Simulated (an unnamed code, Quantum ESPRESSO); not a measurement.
# LiH (Fm-3m): Raman and infrared activity, part 2 of 3

Wanted: vibrational spectra of LiH (Fm-3m) from linear and non-linear response.

Quantum ESPRESSO 8.0 development, patched; DFT LDA, scalar-relativistic, plane waves, PseudoDojo norm-conserving pseudopotentials.

So far. Step 2 (A probe with smearing): A gap of 2.7 eV opens on this mesh, so the crystal is taken as an insulator; the start stands at -4.1 GPa. Step 4 (Self-consistent run for the response): The cell stands at -0.041 GPa, close enough for phonons. The relaxed cell has a = 3.910 Å (conventional setting).

The database entry behind the starting cell differs from later determinations by our own check (the deuteride, about 0.2 % short), so it need not match the best structure at ambient conditions.

### 5. Linear response at Γ

At q = 0 one unit cell holds all displacements; symmetry groups them into irreducible representations that are solved one by one. The response to a field gives ε∞ and the Born charges, which polar modes need. Third-order response adds the Raman tensors.

File ph.in:

```
phonons
&INPUTPH
  prefix = 'x'
  outdir = './tmp'
  fildyn = 'g.dyn'
  tr2_ph = 1.0d-18
  epsil  = .true.
  lraman = .true.
  elop   = .true.
/
0.000000000000 0.000000000000 0.000000000000
```

Started as:

```sh
> OMP_NUM_THREADS=1 mpirun -n 2 ph.x -nk 2 -in ph.in > ph.out
```

Output:

```text
[banners, grids, parts of the stress and lines that vanish by symmetry left out]
[banner, memory and clock lines left out]
Program PHONON v.8.0dev

     Dynamical matrices for q-points given in input
     (   1q-points):
       N         xq(1)         xq(2)         xq(3)
       1   0.000000000   0.000000000   0.000000000

     ./tmp/x.save/

     IMPORTANT: XC functional enforced from input :
     Exchange-correlation= PW
                           (   1   4   0   0   0   0   0)
     Any further DFT definition will be discarded
     Please, verify this is what you really want

     G-vector sticks info

     Reading collected, re-writing distributed wavefunctions in ./tmp/

     Number and degeneracy of irreps per q-point
       N         xq(1)         xq(2)         xq(3)   N irreps
       1   0.000000000   0.000000000   0.000000000       2
        3   3

     Calculation of q =    0.0000000   0.0000000   0.0000000

     phonons

     bravais-lattice index     =            2
     lattice parameter (alat)  =       7.3881  a.u.
     unit-cell volume          =     100.8183 (a.u.)^3
     number of atoms/cell      =            2
     number of atomic types    =            2
     kinetic-energy cut-off    =      74.0000  Ry
     charge density cut-off    =     296.0000  Ry
     convergence threshold     =      1.0E-18
     beta                      =       0.7000
     number of iterations used =            4
     Exchange-correlation= PW
                           (   1   4   0   0   0   0   0)

     celldm(1)=    7.38811  celldm(2)=    0.00000  celldm(3)=    0.00000
     celldm(4)=    0.00000  celldm(5)=    0.00000  celldm(6)=    0.00000

     crystal axes: (cart. coord. in units of alat)
               a(1) = ( -0.5000  0.0000  0.5000 )
               a(2) = (  0.0000  0.5000  0.5000 )
               a(3) = ( -0.5000  0.5000  0.0000 )

     reciprocal axes: (cart. coord. in units 2 pi/alat)
               b(1) = ( -1.0000 -1.0000  1.0000 )
               b(2) = (  1.0000  1.0000  1.0000 )
               b(3) = ( -1.0000  1.0000 -1.0000 )

     Atoms inside the unit cell:

     Cartesian axes

     site n.  atom      mass           positions (alat units)
        1  Li      6.9400   tau(    1) = (    0.00000    0.00000    0.00000  )
        2  H       1.0080   tau(    2) = (   -0.50000    0.50000    0.50000  )

     Computing dynamical matrix for
                    q = (   0.0000000   0.0000000   0.0000000 )

     49 Sym.Ops. (with q -> -q+G )

     G cutoff =  409.2590  (   8657 G-vectors)     FFT grid: ( 30, 30, 30)
     number of k points=    29
                       cart. coord. in units 2pi/alat
        k(    1) = (   0.0000000   0.0000000   0.0000000), wk =   0.0039062
        k(    2) = (  -0.1250000   0.1250000  -0.1250000), wk =   0.0312500
        k(    3) = (  -0.2500000   0.2500000  -0.2500000), wk =   0.0312500
        [... further k-points left out ...]

     PseudoPot. # 1 for Li read from file:
     ./pseudo/Li.upf
     Pseudo is Norm-conserving, Zval =  3.0

     PseudoPot. # 2 for H  read from file:
     ./pseudo/H.upf
     Pseudo is Norm-conserving, Zval =  1.0

     Mode symmetry, O_h (m-3m)  point group:

     Electric field:
     Dielectric constant
     Born effective charges as d Force / d E
     Raman tensor
     Electro-optic tensor

     Atomic displacements:
     There are    2 irreducible representations

     Representation     1      3 modes -  To be done

     Representation     2      3 modes -  To be done

     Alpha used in Ewald sum =   2.8000

     Electric Fields Calculation

     The passes end when |ddv_scf|^2 is under  2.1E-19 (on this mesh; tr2_ph alone asks  1.0E-18)

      iter #   1   av.it.:   4.3
      thresh= 1.000E-02 alpha_mix =  0.700 |ddv_scf|^2 =  1.326E-08

      [... iterations left out ...]
      iter #   6   av.it.:   7.8
      thresh= 3.694E-10 alpha_mix =  0.700 |ddv_scf|^2 =  1.935E-19

     End of electric fields calculation

          Dielectric constant in cartesian axis

          (       5.195888062       0.000000000       0.000000000 )
          (       0.000000000       5.195888062       0.000000000 )
          (      -0.000000000      -0.000000000       5.195888062 )

          Effective charges (d Force / dE) in cartesian axis without acoustic sum rule applied (asr)

           atom    1  Li    Mean Z*:        1.03568
      Ex  (        1.03568        0.00000        0.00000 )
      Ey  (        0.00000        1.03568       -0.00000 )
      Ez  (        0.00000       -0.00000        1.03568 )
           atom    2  H     Mean Z*:       -1.04531
      Ex  (       -1.04531       -0.00000       -0.00000 )
      Ey  (       -0.00000       -1.04531        0.00000 )
      Ez  (       -0.00000        0.00000       -1.04531 )

          Effective charges Sum: Mean:       -0.00964
             -0.00964        0.00000        0.00000
              0.00000       -0.00964        0.00000
              0.00000        0.00000       -0.00964

          Effective charges (d Force / dE) in cartesian axis with asr applied:
           atom    1  Li    Mean Z*:        1.04049
      E*x (        1.04049        0.00000        0.00000 )
      E*y (        0.00000        1.04049       -0.00000 )
      E*z (        0.00000       -0.00000        1.04049 )
           atom    2  H     Mean Z*:       -1.04049
      E*x (       -1.04049       -0.00000       -0.00000 )
      E*y (       -0.00000       -1.04049        0.00000 )
      E*z (       -0.00000        0.00000       -1.04049 )

     Calling punch_plot_e
     Writing on file  drho

     Computing Pc [DH,Drho] |psi>

     Derivative coefficient:  0.001000    Threshold: 1.00E-12
     Non-scf  u_k: avg # of iterations =  9.9
     Non-scf Du_k: avg # of iterations = 15.7

          Dielectric constant from finite-differences

          (       5.195815408      -0.000000000      -0.000000000 )
          (      -0.000000000       5.195815408       0.000000000 )
          (      -0.000000000       0.000000000       5.195815408 )

              Electro-optic tensor is defined as
            the derivative of the dielectric tensor
              with respect to one electric field
                 units are Rydberg a.u.

            to obtain the static chi^2 multiply by 1/2

            to convert to pm/Volt multiply per 2.7502

          Electro-optic tensor in cartesian axis:

          (      -0.000000000      -0.000000000       0.000000000 )
          (      -0.000000000      -0.000000000      -0.000000000 )
          (       0.000000000       0.000000000       0.000000000 )

          (       0.000000000      -0.000000000       0.000000000 )
          (      -0.000000000      -0.000000000       0.000000000 )
          (       0.000000000       0.000000000       0.000000000 )

          (       0.000000000       0.000000000      -0.000000000 )
          (       0.000000000      -0.000000000      -0.000000000 )
          (      -0.000000000      -0.000000000       0.000000000 )

          Electro-optic tensor: contribution #   1

          (       0.000000000       0.000000000       0.000000000 )
          (      -0.000000000       0.000000000      -0.000000000 )
          (       0.000000000      -0.000000000       0.000000000 )

          (       0.000000000       0.000000000      -0.000000000 )
          (       0.000000000       0.000000000       0.000000000 )
          (       0.000000000       0.000000000       0.000000000 )

          (       0.000000000       0.000000000       0.000000000 )
          (      -0.000000000       0.000000000       0.000000000 )
          (       0.000000000       0.000000000       0.000000000 )

          Electro-optic tensor: contribution #   2

          (      -0.000000000      -0.000000000       0.000000000 )
          (      -0.000000000      -0.000000000      -0.000000000 )
          (       0.000000000       0.000000000       0.000000000 )

          (       0.000000000      -0.000000000       0.000000000 )
          (      -0.000000000       0.000000000      -0.000000000 )
          (      -0.000000000      -0.000000000       0.000000000 )

          (      -0.000000000       0.000000000       0.000000000 )
          (      -0.000000000       0.000000000      -0.000000000 )
          (       0.000000000       0.000000000       0.000000000 )

     Computing Second order response

      iter #   1   av.it.:   5.5
      thresh= 1.000E-02 alpha_mix =  0.700 |ddv_scf|^2 =  4.418E-07

      [... iterations left out ...]
      iter #   8   av.it.:   8.0
      thresh= 2.450E-11 alpha_mix =  0.700 |ddv_scf|^2 =  2.682E-23

          Raman tensor (au^-1) in cartesian axis

           atom      1
          (      -0.000000000      -0.000000000       0.000000000 )
          (       0.000000000      -0.000000000      -0.000000000 )
          (      -0.000000000      -0.000000000       0.000000000 )

          (       0.000000000      -0.000000000       0.000000000 )
          (      -0.000000000      -0.000000000       0.000000000 )
          (       0.000000000       0.000000000       0.000000000 )

          (      -0.000000000      -0.000000000       0.000000000 )
          (      -0.000000000      -0.000000000      -0.000000000 )
          (       0.000000000      -0.000000000       0.000000000 )

           atom      2
          (      -0.000000000       0.000000000      -0.000000000 )
          (      -0.000000000      -0.000000000       0.000000000 )
          (      -0.000000000       0.000000000      -0.000000000 )

          (       0.000000000       0.000000000       0.000000000 )
          (      -0.000000000      -0.000000000      -0.000000000 )
          (       0.000000000      -0.000000000      -0.000000000 )

          (      -0.000000000      -0.000000000      -0.000000000 )
          (      -0.000000000      -0.000000000       0.000000000 )
          (      -0.000000000       0.000000000      -0.000000000 )

     Raman tensor (A^2)

     atom #    1    pol.  1
     -0.241975271635E-24     -0.300049336827E-24      0.871110977885E-25
      0.967901086539E-26     -0.241975271635E-24     -0.164543184712E-24
     -0.125827141250E-24     -0.222617249904E-24      0.125827141250E-24
     atom #    1    pol.  2
      0.677530760577E-25     -0.261333293366E-24      0.590419662789E-24
     -0.106469119519E-24     -0.396839445481E-24      0.222617249904E-24
[...]
atom #    1    pol.  3
[...]
atom #    2    pol.  1
[...]
atom #    2    pol.  2
[...]
atom #    2    pol.  3
[...]
-0.871110977885E-25      0.290370325962E-25     -0.125827141250E-24

     Representation #   1 modes #   1   2   3

     Self-consistent Calculation

     The passes end when |ddv_scf|^2 is under  2.1E-19 (on this mesh; tr2_ph alone asks  1.0E-18)

      iter #   1   av.it.:   4.0
      thresh= 1.000E-02 alpha_mix =  0.700 |ddv_scf|^2 =  7.717E-09

      [... iterations left out ...]
      iter #   7   av.it.:   7.4
      thresh= 4.680E-11 alpha_mix =  0.700 |ddv_scf|^2 =  1.739E-23

     End of self-consistent calculation

     Convergence has been achieved

     Representation #   2 modes #   4   5   6

     Self-consistent Calculation

     The passes end when |ddv_scf|^2 is under  2.1E-19 (on this mesh; tr2_ph alone asks  1.0E-18)

      iter #   1   av.it.:   5.5
      thresh= 1.000E-02 alpha_mix =  0.700 |ddv_scf|^2 =  3.176E-07

      [... iterations left out ...]
      iter #   7   av.it.:   7.4
      thresh= 1.549E-10 alpha_mix =  0.700 |ddv_scf|^2 =  3.457E-22

     End of self-consistent calculation

     Convergence has been achieved

     Number of q in the star =    1
     List of q in the star:
          1   0.000000000   0.000000000   0.000000000

          Dielectric constant in cartesian axis

          (       5.195888062       0.000000000       0.000000000 )
          (       0.000000000       5.195888062       0.000000000 )
          (      -0.000000000      -0.000000000       5.195888062 )

          Effective charges (d Force / dE) in cartesian axis without acoustic sum rule applied (asr)

           atom    1  Li    Mean Z*:        1.03568
      Ex  (        1.03568        0.00000        0.00000 )
      Ey  (        0.00000        1.03568       -0.00000 )
      Ez  (        0.00000       -0.00000        1.03568 )
           atom    2  H     Mean Z*:       -1.04531
      Ex  (       -1.04531       -0.00000       -0.00000 )
      Ey  (       -0.00000       -1.04531        0.00000 )
      Ez  (       -0.00000        0.00000       -1.04531 )

          Effective charges Sum: Mean:       -0.00964
             -0.00964        0.00000        0.00000
              0.00000       -0.00964        0.00000
              0.00000        0.00000       -0.00964

          Effective charges (d Force / dE) in cartesian axis with asr applied:
           atom    1  Li    Mean Z*:        1.04049
      E*x (        1.04049        0.00000        0.00000 )
      E*y (        0.00000        1.04049       -0.00000 )
      E*z (        0.00000       -0.00000        1.04049 )
           atom    2  H     Mean Z*:       -1.04049
      E*x (       -1.04049       -0.00000       -0.00000 )
      E*y (       -0.00000       -1.04049        0.00000 )
      E*z (       -0.00000        0.00000       -1.04049 )

     Diagonalizing the dynamical matrix

     q = (    0.000000000   0.000000000   0.000000000 )

 **************************************************************************
     freq (    1) =       0.048180 [THz] =       1.607109 [cm-1]
     freq (    2) =       0.048180 [THz] =       1.607109 [cm-1]
     freq (    3) =       0.048180 [THz] =       1.607109 [cm-1]
     freq (    4) =      19.367571 [THz] =     646.032629 [cm-1]
     freq (    5) =      19.367571 [THz] =     646.032629 [cm-1]
     freq (    6) =      19.367571 [THz] =     646.032629 [cm-1]
 **************************************************************************

     Mode symmetry, O_h (m-3m)  point group:

     freq (   1-   3) =          1.6  [cm-1]   --> T_1u G_15  G_4- I
     freq (   4-   6) =        646.0  [cm-1]   --> T_1u G_15  G_4- I
```

This step gave:

```yaml
miss_of_the_charge_sum_rule: 0.009630 e
largest_acoustic_frequency_at_the_zone_centre_before_the_sum_rule: 1.61 cm⁻¹
highest_optical_zone_centre_mode_no_lo_to_term: 646.0 cm⁻¹
lowest_optical_zone_centre_mode: 646.0 cm⁻¹
mean_high_frequency_dielectric_constant: 5.196
largest_born_charge_in_size_third_of_the_trace: 1.045 e
```

Born charge (rows field, columns displacement), before the sum rule (e), principal values of the symmetric part by kind of site:

```tsv
atom	atoms with these values	low	middle	high	mean
Li1	1	1.04	1.04	1.04	1.04
H2	1	-1.05	-1.05	-1.05	-1.05
```

In full for H2:

```
-1.05  0.00  0.00
 0.00 -1.05  0.00
 0.00  0.00 -1.05
```

High-frequency dielectric tensor:

```
5.20 0.00 0.00
0.00 5.20 0.00
0.00 0.00 5.20
```

The acoustic modes at Γ come out as far as 1.6 cm⁻¹ from zero, where they should vanish, a small numerical error; the Born charges miss their sum rule by 0.0096 e, which is good.

### 6. Zone-centre analysis

A rigid shift of the crystal must cost nothing, but grids and finite bases break this; the acoustic sum rule is imposed before the matrix is diagonalised again. With Born charges the intensities follow, and the static dielectric tensor.

File dynmat.in:

```
&INPUT
  fildyn = 'g.dyn'
  asr    = 'simple'
  fileig = 'dynmat.eig'
  lperm  = .true.
/
```

Started as:

```sh
> dynmat.x -in dynmat.in > dynmat.out
```

Output:

```text
[banner, memory and clock lines left out]
Program DYNMAT v.8.0dev

     Reading Dynamical Matrix from file g.dyn
     ...Force constants read
     ...epsilon and Z* read
     ...Raman cross sections read
     A direction for q was not specified:TO-LO splitting will be absent

     Polarizability (A^3 units)
     multiply by 0.416905 for Clausius-Mossotti correction (not under assume_isolated = 'mt')
         4.988350    0.000000   -0.000000
         0.000000    4.988350   -0.000000
         0.000000    0.000000    4.988350

     IR activities are in (D/A)^2/amu units

# mode   [cm-1]    [THz]      IR
    1     -0.00   -0.0000    0.0000
    2     -0.00   -0.0000    0.0000
    3      0.00    0.0000    0.0000
    4    646.03   19.3676   28.3783
    5    646.03   19.3676   28.3783
    6    646.03   19.3676   28.3783

Electronic dielectric permittivity tensor (relative, adimensional)
         5.195888    0.000000   -0.000000
         0.000000    5.195888   -0.000000
         0.000000    0.000000    5.195888

 ... with zone-center polar mode contributions
        14.902932   -0.000000   -0.000000
        -0.000000   14.902932   -0.000000
        -0.000000   -0.000000   14.902932
```

Read from the output:

```
mean static dielectric constant : 14.90
```

Unit eigenvectors of the mass-weighted matrix after the sum rule; no LO-TO term. Modes at Γ, with each element's share of the kinetic energy:

```tsv
mode	frequency (cm⁻¹)	symmetry	Li %	H %
1	0.0	acoustic	87	13
2	0.0	acoustic	87	13
3	0.0	acoustic	87	13
4	646.0	T1u	13	87
5	646.0	T1u	13	87
6	646.0	T1u	13	87
```

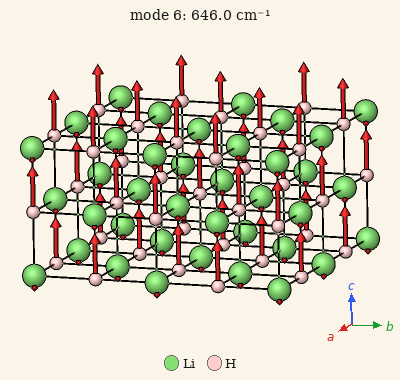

Displacement patterns of mode 6 at Γ; arrows are exaggerated. 2×2×1 conventional cells are drawn. Some periodic images of atoms are drawn too.

Degenerate modes summed, no LO-TO term. Lines of the infrared spectrum (strongest = 100):

```tsv
position (cm⁻¹)	lines merged	label	IR intensity, relative
646	3	T1u	100
```

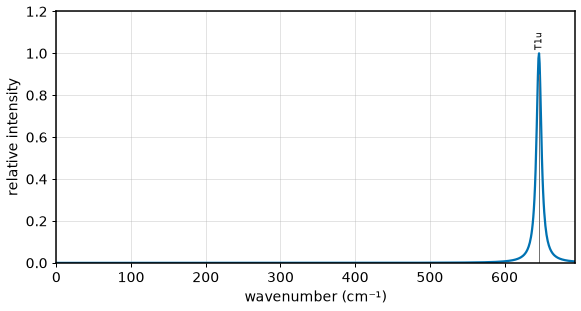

The infrared spectrum, broadened with Lorentzians of width 8 cm⁻¹; bars mark the lines.

Static dielectric tensor (ions relaxed, fixed cell):

```
14.90  0.00  0.00
 0.00 14.90  0.00
 0.00  0.00 14.90
```

The rule moves no optical mode by more than 0.1 cm⁻¹.

### 7. Sum rules set otherwise: a sum rule for molecules or wires on a crystal

This rule also removes rotations, which suits molecules and not a crystal; it is tried to see the harm.

File dynmat.in:

```
&INPUT
  fildyn = 'g.dyn'
  asr    = 'zero-dim'
  fileig = 'dynmat.eig'
  lperm  = .true.
/
```

Started as:

```sh
> dynmat.x -in dynmat.in > dynmat.out
```

Output:

```text
[banner, memory and clock lines left out]
Program DYNMAT v.8.0dev

     Reading Dynamical Matrix from file g.dyn
     ...Force constants read
     ...epsilon and Z* read
     ...Raman cross sections read
     Warning: this looks like a crystal, not a molecule in a box: use asr = 'crystal'
     Acoustic Sum Rule: || Z*(ASR) - Z*(orig)|| =    1.180088E-02
     Acoustic Sum Rule: ||dyn(ASR) - dyn(orig)||=    7.864004E-02
     Message from routine dynmat:
     WARNING: the charges keep any dipole. Ignore the strengths of the modes set to zero; with q typed a rigid rotation may get a frequency
     A direction for q was not specified:TO-LO splitting will be absent

     Polarizability (A^3 units)
     multiply by 0.416905 for Clausius-Mossotti correction (not under assume_isolated = 'mt')
         4.988350    0.000000   -0.000000
         0.000000    4.988350   -0.000000
         0.000000    0.000000    4.988350

     IR activities are in (D/A)^2/amu units

# mode   [cm-1]    [THz]      IR
    1     -0.00   -0.0000    1.6994
    2     -0.00   -0.0000    2.0227
    3     -0.00   -0.0000    0.3784
    4      0.00    0.0000   26.0924
    5      0.00    0.0000   26.5636
    6    646.04   19.3677   28.3783

Electronic dielectric permittivity tensor (relative, adimensional)
         5.195888    0.000000   -0.000000
         0.000000    5.195888   -0.000000
         0.000000    0.000000    5.195888

 ... with zone-center polar mode contributions
         8.431524   -3.235636   -3.235636
        -3.235636    8.431524    3.235636
        -3.235636    3.235636    8.431524
```

The program raised no error, yet the settings are not those of a careful run.

The fault: a sum rule for molecules or wires on a crystal; 2 optical modes are projected out to zero frequency, as if they were rotations, and the static dielectric tensor is spoilt.

For a crystal the rule has to be 'simple' or 'crystal'.

Zone-centre frequencies as printed; negative means imaginary. Modes:

```tsv
mode	frequency (cm⁻¹)
1	0
2	0
3	0
4	0
5	0
6	646
```

(Continued in part 3 of 3.)

[Host names and launcher messages were left out of these logs when they were recorded.]

[Logs are printed without paths, hosts, clocks, repeated set-up lines and the standing remarks that a program may print on its own settings, such as how far it seeks lower states.]

[Hosts, paths, dates, database ids (printed as entryN), source tags and the programs' standing remarks are cut or masked in the printed files.]
